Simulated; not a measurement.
## Run report: GaP, geometry relaxation (part 1 of 2)

System: GaP (P1, 2 atoms in the cell).
Method: DFT r2SCAN, scalar-relativistic, plane waves, PAW, no spin polarisation.

The structure derives from an entry of the Crystallography Open Database. It belongs to a series of runs on one base structure; here: all atoms moved at random, sigma 0.25 A a component; relaxed back. Figures and captions count atoms from 1; the log counts them from 0 in places.

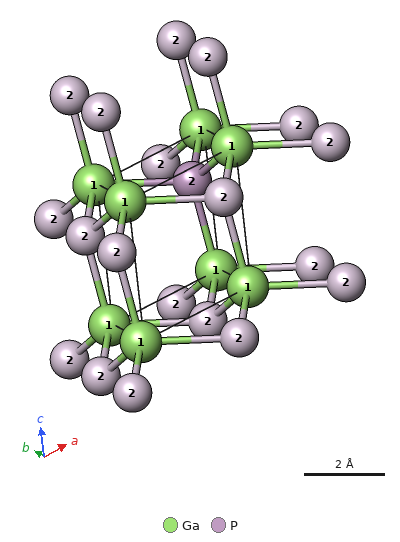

**Figure 1.** The input geometry (ball-and-stick view of the cell of the calculation, seen slightly off an axis; neighbours outside the cell are drawn fainter; atoms are numbered from 1 in the order of the input). An atom can appear more than once, as a periodic image.

**Key numbers**

| quantity | value |
| --- | --- |
| outcome | converged |
| space group (tolerance 0.01 Å) | P1 (1) → F-43m (216) |
| electrons treated | 18 |
| free energy | −4550.4829 eV |
| Fermi energy | 7.841 eV |
| gap on the k-point mesh | 1.89 eV |
| pressure | −0.01 GPa |
| final volume | 40.50 Å³ |
| largest force (length of the vector) at the end | 0.001 eV/Å |
| final cell | a = 3.856 Å, b = 3.854 Å, c = 3.856 Å, α = 59.98°, β = 60.00°, γ = 59.98° |
| hardware | 1 thread of Intel Xeon @ 2.50GHz (Skylake/Cascade Lake), 189 GiB of memory available, shared host |
| wall time | 4.3 min |
| peak memory | 0.66 GiB |

**Input**
```yaml
crystal:
  lattice:
    - [0.0, 2.72525, 2.72525]
    - [2.72525, 0.0, 2.72525]
    - [2.72525, 2.72525, 0.0]
  atoms:
    - { symbol: Ga, position: [-0.0178936983, 0.0444141064, -0.0056683516] }
    - { symbol: P, position: [0.7678936983, 0.7055858936, 0.7556683516] }
basis:
  ecutwfc: 500
kpoints:
  mp_grid: { grid: [8, 8, 8] }
hamiltonian:
  xc: r2scan
scf:
  occupations: { method: gaussian, width: 0.05 }
output:
  forces: true
  stress: true
  eigenvalues: true
relax:
  adjacent_minimum: "off"
  f_tol: 0.01
  max_steps: 80
  cell: { stress_tol: 0.1 }
```

Launched with:
```bash
dft run input.yaml --threads 1 --pin off --max-ram 2560MiB --backend cpu --events-out ev --progress --plain --runs-dir out
```

**Output**
```
Engine: dft, x86_64-unknown-linux-gnu
Pseudopotentials: kind: paw
Pseudopotential: Ga, paw, valence charge 13, recommended cutoff 500 eV (meta_gga), Ga.paw
Pseudopotential: P, paw, valence charge 5, recommended cutoff 500 eV (meta_gga), P.paw
Functional definition: r2SCAN
  parameter k0 = 0.174
  parameter k1 = 0.065
  parameter a1 = 4.9479
  exchange = r2scan_x(k0 = k0, k1 = k1, a1 = a1)
  correlation = r2scan_c
Crystal: 2 atoms, lattice volume = 40.481 Å³
Basis set: ecut = 500 eV, 965 PW (Γ), exchange–correlation on 120×120×120 points (64 copies of the dense FFT grid, shifted against one another)
Bands: 13, of which v1, the nominal top of the filled ones, is band 9 counted from 1 (8 counted from 0)
Symmetry: 1 space group operations
Space group: P1 (ITA 1), of the structure as read, at distance tolerance 3.4e-5 Å
k-points: 260 of 512 (time reversal used)
Non-local potential: Ga, projectors of the file, l = 0: 2, l = 1: 2, l = 2: 3, l = 3: 1
Non-local potential: P, projectors of the file, l = 0: 2, l = 1: 2, l = 2: 2
PAW form: soft (Blöchl's): semilocal exchange-correlation on the pseudo side does not see the compensation charge
PAW frozen core: Ga, regenerated for the run's functional (the file was generated under x = pbe(κ = 0.804, μ = 0.2195149727645171), c = pbe(β = 0.06672455060314922))
PAW frozen core: P, regenerated for the run's functional (the file was generated under x = pbe(κ = 0.804, μ = 0.2195149727645171), c = pbe(β = 0.06672455060314922))
PAW one-centre angular grid: Ga, 590 points (default); XC on 160 Gauss nodes
PAW one-centre angular grid: P, 302 points (default); XC on 160 Gauss nodes
Initial density: superposition of atomic densities (neutral atoms: chi_scale 0, normalization atom), corrected by the library's trained network
Initial wavefunctions: pseudopotential atomic-orbital guess
Functional: x = r2scan, c = r2scan; τ floored in thin density (d = 2e-4 eV/Å³)
SCF iter   1: F=—  HF=-4549.916193 eV  |F-HF|=—  |Δ(HF+E_count)|=         —  Δρ=8.65e-3  dr2=1.60e-2  dr2_τ=9.09e-3  ethr=1.77e-3  ⟨swp⟩=6.1  Hψ=22158  notcnv=0
preconditioner: auto → none  [insulator: Δε(μ)=0.704 eV  Ē_g=16.481 eV  σ=0.050 eV  W_gap=1.00  n_scr=14 (ndim 8)  ℏωp=24.8 eV  f_vac=0.009  D(μ)=0.00/eV (n_scr^D=0)  ε∞_Penn≈3.3]
SCF iter   2: F=—  HF=-4549.927209 eV  |F-HF|=—  |Δ(HF+E_count)|=   1.10e-2  Δρ=2.50e-3  dr2=3.36e-3  dr2_τ=1.02e-4  ethr=8.89e-5  ⟨swp⟩=2.6  Hψ=9113  notcnv=0
SCF iter   3: F=—  HF=-4549.925530 eV  |F-HF|=—  |Δ(HF+E_count)|=   1.68e-3  Δρ=1.70e-3  dr2=5.36e-4  dr2_τ=8.14e-6  ethr=1.87e-5  ⟨swp⟩=2.0  Hψ=6749  notcnv=0
SCF iter   4: F=—  HF=-4549.925777 eV  |F-HF|=—  |Δ(HF+E_count)|=   2.47e-4  Δρ=3.63e-4  dr2=6.70e-5  dr2_τ=1.01e-6  ethr=2.98e-6  ⟨swp⟩=2.1  Hψ=5739  notcnv=0
SCF iter   5: F=—  HF=-4549.925752 eV  |F-HF|=—  |Δ(HF+E_count)|=   2.46e-5  Δρ=1.40e-4  dr2=6.55e-6  dr2_τ=4.44e-8  ethr=3.72e-7  ⟨swp⟩=3.0  Hψ=5758  notcnv=0
SCF iter   6: F=—  HF=-4549.925750 eV  |F-HF|=—  |Δ(HF+E_count)|=   2.63e-6  Δρ=2.67e-5  dr2=4.17e-7  dr2_τ=9.91e-9  ethr=3.64e-8  ⟨swp⟩=2.3  Hψ=5437  notcnv=0
SCF iter   7: F=-4549.925750 eV  HF=-4549.925750 eV  |F-HF|=3.05e-8  |Δ(HF+E_count)|=   1.11e-7  Δρ=9.81e-6  dr2=2.89e-8  dr2_τ=6.81e-10  ethr=5.56e-10  ⟨swp⟩=6.1  Hψ=17130  notcnv=0
SCF 1 converged in 7 iterations: F = -4549.925750 eV  dr2 = 2.89e-8
  greatest PAW one-centre occupation: 0.994 electrons in one spin orbital (limit 2), on the Ga atom at site 0 (counted from 0), in its partial waves of l = 2
relax step   1: F+E_penalty+E_count = -4549.92574971 eV  Δ(F+E_penalty+E_count) = +0.000e0 eV  max|allowed force component| = 2.834e0 eV/Å  Δτ_max = 0.0000 Å  P = +4.203 GPa  Ω = 40.481 Å³  (7 SCF iters, dr2 threshold 1.00e-7 eV, accepted)
Crystal: 2 atoms, lattice volume = 40.876 Å³
Basis set: ecut = 500 eV, 1031 PW (Γ), exchange–correlation on 120×120×120 points (64 copies of the dense FFT grid, shifted against one another)
Initial density: handed on by an earlier stage of this run
Initial wavefunctions: those handed on with the density
iter 1 solved again at ethr=2.07e-4 eV; its pass at ethr=3.10e-3 eV (dr2=3.73e-2 eV) is discarded
SCF iter   1: F=—  HF=-4550.253055 eV  |F-HF|=—  |Δ(HF+E_count)|=         —  Δρ=1.54e-2  dr2=3.71e-2  dr2_τ=1.06e-1  ethr=2.07e-4  ⟨swp⟩=1.9  Hψ=31729  notcnv=0
preconditioner: auto → none  [insulator: Δε(μ)=1.286 eV  Ē_g=16.326 eV  σ=0.050 eV  W_gap=1.00  n_scr=14 (ndim 8)  ℏωp=24.6 eV  f_vac=0.011  D(μ)=0.00/eV (n_scr^D=0)  ε∞_Penn≈3.3]
SCF iter   2: F=—  HF=-4550.379627 eV  |F-HF|=—  |Δ(HF+E_count)|=   1.27e-1  Δρ=7.23e-3  dr2=8.33e-3  dr2_τ=1.62e-4  ethr=2.06e-4  ⟨swp⟩=3.1  Hψ=7770  notcnv=0
SCF iter   3: F=—  HF=-4550.382203 eV  |F-HF|=—  |Δ(HF+E_count)|=   2.58e-3  Δρ=2.27e-3  dr2=7.20e-4  dr2_τ=1.55e-5  ethr=4.63e-5  ⟨swp⟩=2.5  Hψ=6746  notcnv=0
SCF iter   4: F=—  HF=-4550.382555 eV  |F-HF|=—  |Δ(HF+E_count)|=   3.52e-4  Δρ=4.76e-4  dr2=7.62e-5  dr2_τ=1.08e-6  ethr=4.00e-6  ⟨swp⟩=2.0  Hψ=5750  notcnv=0
SCF iter   5: F=—  HF=-4550.382521 eV  |F-HF|=—  |Δ(HF+E_count)|=   3.40e-5  Δρ=1.46e-4  dr2=5.45e-6  dr2_τ=1.90e-7  ethr=4.23e-7  ⟨swp⟩=2.0  Hψ=5720  notcnv=0
SCF iter   6: F=—  HF=-4550.382523 eV  |F-HF|=—  |Δ(HF+E_count)|=   2.53e-6  Δρ=4.06e-5  dr2=3.42e-7  dr2_τ=1.50e-8  ethr=3.03e-8  ⟨swp⟩=2.0  Hψ=5720  notcnv=0
SCF iter   7: F=-4550.382524 eV  HF=-4550.382524 eV  |F-HF|=8.94e-9  |Δ(HF+E_count)|=   2.15e-7  Δρ=1.03e-5  dr2=3.73e-8  dr2_τ=1.36e-9  ethr=1.11e-9  ⟨swp⟩=8.4  Hψ=21562  notcnv=0
SCF 2 converged in 7 iterations: F = -4550.382524 eV  dr2 = 3.73e-8
  greatest PAW one-centre occupation: 0.993 electrons in one spin orbital (limit 2), on the Ga atom at site 0 (counted from 0), in its partial waves of l = 2
relax step   2: F+E_penalty+E_count = -4550.38252364 eV  Δ(F+E_penalty+E_count) = -4.568e-1 eV  max|allowed force component| = 6.819e-1 eV/Å  Δτ_max = 0.1316 Å  P = +0.206 GPa  Ω = 40.876 Å³  energy of the carried Pulay correction = -1.048e-4 eV  (7 SCF iters, dr2 threshold 2.00e-7 eV, accepted)
Crystal: 2 atoms, lattice volume = 40.517 Å³
Basis set: ecut = 500 eV, 1005 PW (Γ), exchange–correlation on 120×120×120 points (64 copies of the dense FFT grid, shifted against one another)
iter 1 solved again at ethr=3.73e-5 eV; its pass at ethr=3.10e-3 eV (dr2=6.71e-3 eV) is discarded
SCF iter   1: F=—  HF=-4550.468982 eV  |F-HF|=—  |Δ(HF+E_count)|=         —  Δρ=3.65e-3  dr2=7.07e-3  dr2_τ=3.76e-3  ethr=3.73e-5  ⟨swp⟩=2.1  Hψ=26474  notcnv=0
preconditioner: auto → none  [insulator: Δε(μ)=1.864 eV  Ē_g=16.259 eV  σ=0.050 eV  W_gap=1.00  n_scr=14 (ndim 8)  ℏωp=24.7 eV  f_vac=0.007  D(μ)=0.00/eV (n_scr^D=0)  ε∞_Penn≈3.3]
SCF iter   2: F=—  HF=-4550.475805 eV  |F-HF|=—  |Δ(HF+E_count)|=   6.82e-3  Δρ=1.33e-3  dr2=5.14e-4  dr2_τ=1.10e-5  ethr=3.73e-5  ⟨swp⟩=2.3  Hψ=6031  notcnv=0
SCF iter   3: F=—  HF=-4550.475803 eV  |F-HF|=—  |Δ(HF+E_count)|=   2.47e-6  Δρ=4.09e-4  dr2=3.01e-5  dr2_τ=9.99e-7  ethr=2.85e-6  ⟨swp⟩=2.7  Hψ=6007  notcnv=0
SCF iter   4: F=—  HF=-4550.475820 eV  |F-HF|=—  |Δ(HF+E_count)|=   1.71e-5  Δρ=1.37e-4  dr2=5.08e-6  dr2_τ=1.29e-7  ethr=1.67e-7  ⟨swp⟩=2.0  Hψ=5720  notcnv=0
SCF iter   5: F=—  HF=-4550.475820 eV  |F-HF|=—  |Δ(HF+E_count)|=   1.63e-7  Δρ=3.64e-5  dr2=2.51e-7  dr2_τ=9.19e-9  ethr=2.82e-8  ⟨swp⟩=2.0  Hψ=5720  notcnv=0
SCF iter   6: F=-4550.475820 eV  HF=-4550.475820 eV  |F-HF|=2.61e-8  |Δ(HF+E_count)|=   1.21e-7  Δρ=1.00e-5  dr2=1.94e-8  dr2_τ=4.09e-10  ethr=1.11e-9  ⟨swp⟩=7.0  Hψ=19099  notcnv=0
SCF 3 converged in 6 iterations: F = -4550.475820 eV  dr2 = 1.94e-8
relax step   3: F+E_penalty+E_count = -4550.47582030 eV  Δ(F+E_penalty+E_count) = -9.330e-2 eV  max|allowed force component| = 1.850e-1 eV/Å  Δτ_max = 0.0054 Å  P = +0.046 GPa  Ω = 40.517 Å³  energy of the carried Pulay correction = -9.662e-6 eV  (6 SCF iters, dr2 threshold 2.00e-7 eV, accepted)
Crystal: 2 atoms, lattice volume = 40.504 Å³
iter 1 solved again at ethr=4.58e-6 eV; its pass at ethr=3.10e-3 eV (dr2=8.25e-4 eV) is discarded
SCF iter   1: F=—  HF=-4550.481807 eV  |F-HF|=—  |Δ(HF+E_count)|=         —  Δρ=1.46e-3  dr2=8.14e-4  dr2_τ=9.04e-4  ethr=4.58e-6  ⟨swp⟩=2.0  Hψ=24610  notcnv=0
preconditioner: auto → none  [insulator: Δε(μ)=1.881 eV  Ē_g=16.251 eV  σ=0.050 eV  W_gap=1.00  n_scr=14 (ndim 8)  ℏωp=24.8 eV  f_vac=0.008  D(μ)=0.00/eV (n_scr^D=0)  ε∞_Penn≈3.3]
SCF iter   2: F=—  HF=-4550.482817 eV  |F-HF|=—  |Δ(HF+E_count)|=   1.01e-3  Δρ=5.46e-4  dr2=5.67e-5  dr2_τ=2.26e-6  ethr=4.52e-6  ⟨swp⟩=3.0  Hψ=6431  notcnv=0
SCF iter   3: F=—  HF=-4550.482836 eV  |F-HF|=—  |Δ(HF+E_count)|=   1.90e-5  Δρ=1.87e-4  dr2=6.24e-6  dr2_τ=9.67e-8  ethr=3.15e-7  ⟨swp⟩=2.6  Hψ=5285  notcnv=0
SCF iter   4: F=—  HF=-4550.482842 eV  |F-HF|=—  |Δ(HF+E_count)|=   5.57e-6  Δρ=2.46e-5  dr2=2.06e-7  dr2_τ=4.17e-9  ethr=3.47e-8  ⟨swp⟩=3.0  Hψ=5907  notcnv=0
SCF iter   5: F=-4550.482842 eV  HF=-4550.482842 eV  |F-HF|=1.63e-8  |Δ(HF+E_count)|=   9.58e-9  Δρ=8.13e-6  dr2=1.69e-8  dr2_τ=2.86e-10  ethr=1.11e-9  ⟨swp⟩=7.0  Hψ=18465  notcnv=0
SCF 4 converged in 5 iterations: F = -4550.482842 eV  dr2 = 1.69e-8
relax step   4: F+E_penalty+E_count = -4550.48284169 eV  Δ(F+E_penalty+E_count) = -7.021e-3 eV  max|allowed force component| = 9.609e-4 eV/Å  Δτ_max = 0.0091 Å  P = -0.009 GPa  Ω = 40.504 Å³  energy of the carried Pulay correction = -6.261e-6 eV  (5 SCF iters, dr2 threshold 2.00e-7 eV, accepted)
Initial wavefunctions: pseudopotential atomic-orbital guess (no wavefunctions were taken with the density)
iter 1 solved again at ethr=1.05e-6 eV; its pass at ethr=3.10e-3 eV (dr2=1.90e-4 eV) is discarded
```
